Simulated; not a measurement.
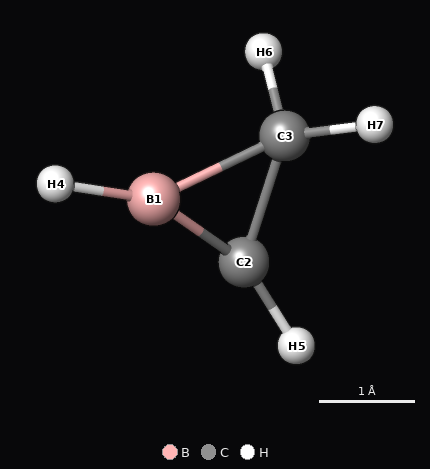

**Figure 1.** The structure as given in the input (ball-and-stick view, seen at a tilt; atoms are numbered from 1 in the order of the input). Bond lengths as drawn: B–C 1.44 to 1.59 Å, B–H 1.18 Å, C–C 1.46 Å and C–H 1.08 to 1.10 Å.

Single-point calculation, with input and output: C2H4B

- system: C2H4B, multiplicity 2
- method: UHF-CCSD(T), frozen core/def2-TZVPP

The geometry comes from this level: PBE0-D4/def2-TZVP.

The input:
```yaml
crystal:
  periodic: [false, false, false]
  atoms:
    - {symbol: B, position_ang: [-0.889330, -0.208619, -0.388642]}
    - {symbol: C, position_ang: [0.342936, 0.463049, -0.720885]}
    - {symbol: C, position_ang: [0.322821, -0.095436, 0.631169]}
    - {symbol: H, position_ang: [-2.011965, -0.546075, -0.536414]}
    - {symbol: H, position_ang: [1.148424, 0.673499, -1.407560]}
    - {symbol: H, position_ang: [-0.006382, 0.517270, 1.483003]}
    - {symbol: H, position_ang: [1.093496, -0.803690, 0.939330]}
basis:
  gaussian: {orbitals: def2-TZVPP}
magnetization: {spin_polarized: true, initial_magnetization: 1}
correlation: {method: ccsd_t}
scf: {omitted_lower_state_checks: [cluster_reference]}
```

Run on 2 threads of Arm Neoverse V2, 23 GiB of memory available, shared host.

Command:
```bash
dft run in.yaml --threads 2 --pin off --events-out ev --progress --plain --max-ram 4352MiB
```

Output:
```
Functional definition: HF
  name "HF"
  cite "Fock, Z. Phys. 61, 126 (1930) doi:10.1007/BF01340294"
  parent pbe
  exchange = exact_x
  correlation = 0
these checks for a lower state are left out or cut short: cluster_reference
871 factors; integrals over basis functions are off by at most 1.2e-3 eV
mean field evaluation 1: about -2791.0142 eV, gradient 2.1e1 eV
mean field evaluation 2: about -2791.0182 eV, gradient 2.1e1 eV
mean field evaluation 4: about -2793.6805 eV, gradient 2.5e0 eV
mean field evaluation 8: about -2793.8047 eV, gradient 1.6e-1 eV
mean field -2793.80603628 eV, -102.6704781234 hartree, gradient 2.4e-6 eV, S^2 0.774940; 0 other end points of the search recorded, 0 dependent functions left out
3 core orbitals not correlated: weight in the atoms' cores, before any rotation towards them, 1.000 or more for the frozen orbitals, at most 0.000 for the correlated occupied ones
reference -2793.80603628 eV, -102.6704781234 hartree; 8, 7 occupied and 138, 139 virtual orbitals, 871 factors
second order -11.00147205 eV of doubles, -0.00000000 eV of singles
cycle   1  -11.51059617 eV  change   -5.1e-1 eV  update   7.6e-2
cycle   2  -11.83305200 eV  change   -3.2e-1 eV  update   2.7e-2
cycle   3  -11.89392835 eV  change   -6.1e-2 eV  update   1.8e-2
cycle   4  -11.89478655 eV  change   -8.6e-4 eV  update   1.1e-2
cycle   5  -11.89969061 eV  change   -4.9e-3 eV  update   6.1e-3
cycle   6  -11.90159115 eV  change   -1.9e-3 eV  update   3.3e-3
cycle   7  -11.90258398 eV  change   -9.9e-4 eV  update   1.8e-3
cycle   8  -11.90333332 eV  change   -7.5e-4 eV  update   8.2e-4
cycle   9  -11.90316880 eV  change    1.6e-4 eV  update   3.7e-4
cycle  10  -11.90332055 eV  change   -1.5e-4 eV  update   1.8e-4
cycle  11  -11.90335422 eV  change   -3.4e-5 eV  update   9.9e-5
cycle  12  -11.90332635 eV  change    2.8e-5 eV  update   5.2e-5
cycle  13  -11.90329957 eV  change    2.7e-5 eV  update   2.6e-5
cycle  14  -11.90328665 eV  change    1.3e-5 eV  update   1.2e-5
```

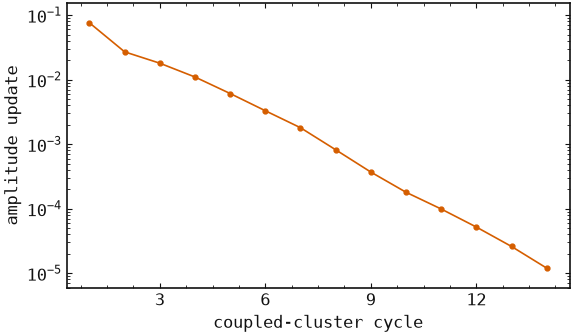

**Figure 2.** Convergence of the coupled-cluster equations: amplitude update against the coupled-cluster cycle. The residual falls at every step.

```
perturbative correction -0.51830587 eV, -0.0190473894 hartree
Total energy: -2806.22762880 eV, -103.1269632289 hartree
Checks for a lower state left out: cluster_reference
```

Key numbers:

| quantity | value |
| --- | --- |
| outcome | converged |
| total energy | −2806.2276 eV |
| mean-field energy | −2793.8060 eV |
| CCSD correlation | −11.9033 eV |
| (T) correction | −0.5183 eV |
| T1 diagnostic | 0.026 |
| ⟨S²⟩ | 0.775 |
| SCF solution under orbital rotations | stable |
| wall time | 33 s (CPU time 65 s) |
| peak memory | 2.3 GiB |
